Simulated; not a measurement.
```
Tb
1.0
     3.67163    0.00000    0.00000
    -1.83581    3.17972    0.00000
     0.00000    0.00000    5.80527
Tb
2
Cartesian
  1.8358 1.0599 4.3540
  0.0000 2.1198 1.4513
```

Space group P6₃/mmc; the SCF solution may not be the lowest one; no Hubbard U on the f states and no spin–orbit coupling; the program warned that an open shell was started evenly filled; spin-polarised.

These are results of an electronic-structure code Kohn-Sham DFT of a periodic cell, PBE, built-in PAW, not measurements.

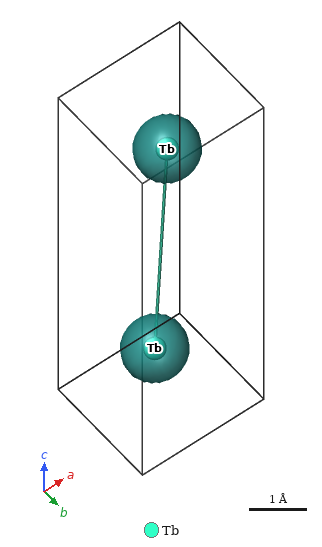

Tb. Isosurface of the spin density (up minus down) at +1.5 e/Å³ (teal), seen at an oblique angle. Sticks mark near contacts.

Core electrons are frozen (PAW), and the valence fields are smoothed inside the atomic spheres.

> Where is the spin, and how is it ordered?

The spin density sits on Tb: +5.9 μB (×2) in one cell of 2 atoms: parallel moments (a ferromagnetic arrangement) in this solution. The cell of the calculation (2 atoms) carries 12.1 μB of net spin moment.

Run time: a run of the PBE single point behind this (2 atoms in its input) took 48 s on one thread of Intel Xeon at 2.3 GHz, with a peak memory of 0.45 GiB. The host was shared with other jobs. The program was a development build.
